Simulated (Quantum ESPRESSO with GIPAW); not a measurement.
# ⁷⁷Se powder pattern of SeOF₂ at rest

SeOF₂ in the orthorhombic space group Pca2₁. GIPAW with PBEsol, as programmed for Quantum ESPRESSO, gave the shielding tensors, after the atoms had been relaxed in the given cell. The plot shows what the Se site would give in a powder that doesn't spin, from the shielding tensor alone; couplings to other nuclei are left out, and 17 ppm of broadening is added. No reference line is used, so all values count from the isotropic shift.

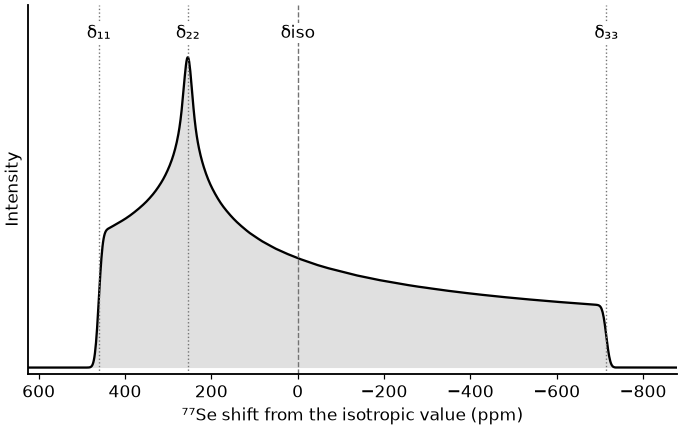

Each Se atom has two F and one O at 1.64 to 1.78 Å. The pattern's two ends give δ₁₁ = 460.7 ppm and δ₃₃ = −715.0 ppm, its peak δ₂₂ = 254.3 ppm. The span is 1175.7 ppm. Fast spinning at the magic angle would gather all this into one line at zero, the mean of the three.

Values given without a source come from calculations.

Measured cost of this study's runs, whether or not they are used above (PBEsol, SeOF2, 16 atoms, k-mesh 3×2×3, cutoff 65 Ry), all on 4 MPI ranks of Arm Neoverse V1, shared host:

| program | run | wall time |
| --- | --- | --- |
| Quantum ESPRESSO's pw.x | SCF | 2.5 min |
| Quantum ESPRESSO's gipaw.x | NMR shieldings | 45 min |

Each time is that of one step. Some steps read the files of earlier runs, which need not all be listed here.

[This study's Quantum ESPRESSO runs used a patched development version (8.0dev).]
